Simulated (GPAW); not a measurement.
RbBr (Fm-3m), treated twice.

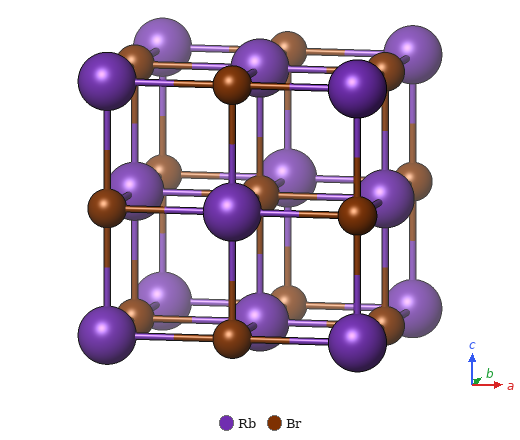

The structure (rubidium purple, bromine brown). Some periodic images of atoms are drawn too.

The database entry behind the starting cell differs from later determinations by our own check (about 0.5 % short), so it need not match the best structure at ambient conditions.

The structure is cubic, space group Fm-3m (No. 225). The conventional cell has a = 6.854 Å, b = 6.854 Å, c = 6.854 Å, α = 90.00°, β = 90.00°, γ = 90.00°. Nearest to Rb lie 6 Br at 3.43 Å. Nearest to Br lie 6 Rb at 3.43 Å. Farther neighbours and most contacts between anions are not listed.

```xyz
2
Lattice="0.0000 3.4270 3.4270 3.4270 0.0000 3.4270 3.4270 3.4270 0.0000" Properties=species:S:1:pos:R:3 pbc="T T T"
Rb    0.0000    0.0000    0.0000
Br    3.4270    3.4270    3.4270
```

The cell and positions come from the Crystallography Open Database and are kept as given unless a step says otherwise.

The first (GPAW, G0W0 on PBE, PAW, 4×4×4 mesh, 130 bands, screening to 80 eV, Godby-Needs plasmon pole) moved the gap on the mesh from 4.37 eV to 6.67 eV.

What gap does the second give (GPAW, G0W0 on PBE, PAW, 4×4×4 mesh, 130 bands, screening to 80 eV, multipole)?

6.68 eV, that is +0.01 eV from the first. These two treatments agree here; that need not hold for other pole counts or grids.

These stock PAW sets were not made for GW; the filled d or f shell of Br lies in the frozen core, which bears on start and correction.

In the G0W0 run levels were corrected at 1 k point alone, so a gap called «on the mesh» is the least over those, and an edge elsewhere would be missed.

Wall times in the study that this comes from, which may hold more runs than are used here (GPAW, PBE, RbBr, 2 atoms, k-mesh 4×4×4, cutoff 450 eV), all on 4 MPI ranks of Arm Neoverse V1, shared host:

| run | bands | screening cutoff | frequencies | wall time |
| --- | --- | --- | --- | --- |
| states at fixed density | 140 | – | – | 16 s |
| G0W0 | 130 | 80 eV | plasmon pole | 27 s |
| G0W0 | 130 | 80 eV | – | 36 s |

Each time is that of one step. Some steps read the files of earlier runs, which need not all be listed here.

[Paths, hosts, dates, memory and timing lines, banners, echoed tables and standing remarks are left out of the program output.]

[Logs are printed without paths, hosts, clocks, repeated set-up lines and the standing remarks that a program may print on its own settings, such as how far it seeks lower states.]

[Runs of the session that timed out or met a known fault of the program may be left out.]

[Hosts, paths, dates, database ids (printed as entryN), source tags and the programs' standing remarks are cut or masked in the printed files.]
